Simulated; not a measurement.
# B on the O site in MgO: how the atoms around it move

B on the O site in MgO, a crystal with space group Fm3̄m: charge state −1, in a supercell of 54 atoms whose total spin moment was set to 2 μB. The atoms were relaxed with r²SCAN.

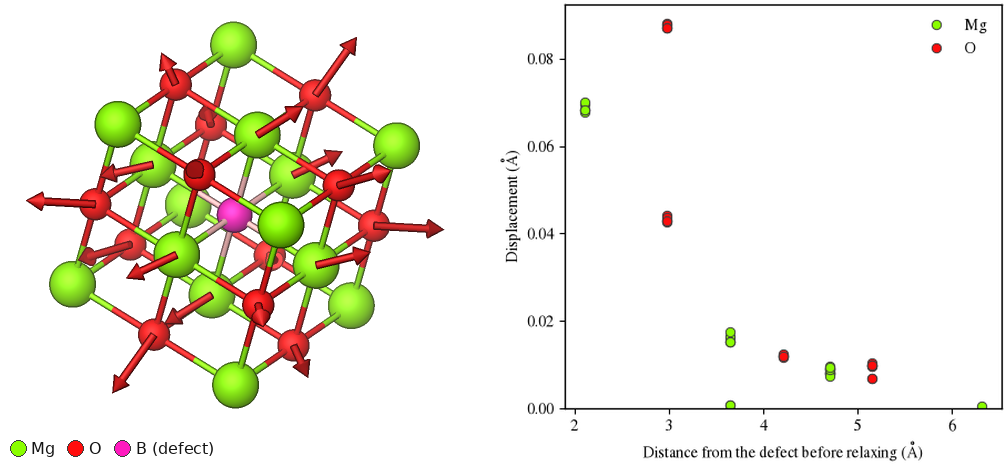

Left: the surroundings of the defect before relaxing, with arrows 17 times as long as the displacements. Right: how far each other atom moves.

The nearest neighbours of the B atom are six Mg. Their distance from it grows from 2.10 to 2.15 Å on average. The largest displacement of another atom is 0.09 Å; beyond 4.5 Å, half the shortest distance between a defect and its periodic image, no atom moves by more than 0.02 Å.

The run (relaxation of atoms, r2SCAN, spin-polarised, Mg27BO26, 54 atoms, charge -1, k-mesh 1×1×1, cutoff 500 eV) took 2.5 min on 4 threads of Arm Neoverse V2, shared host.
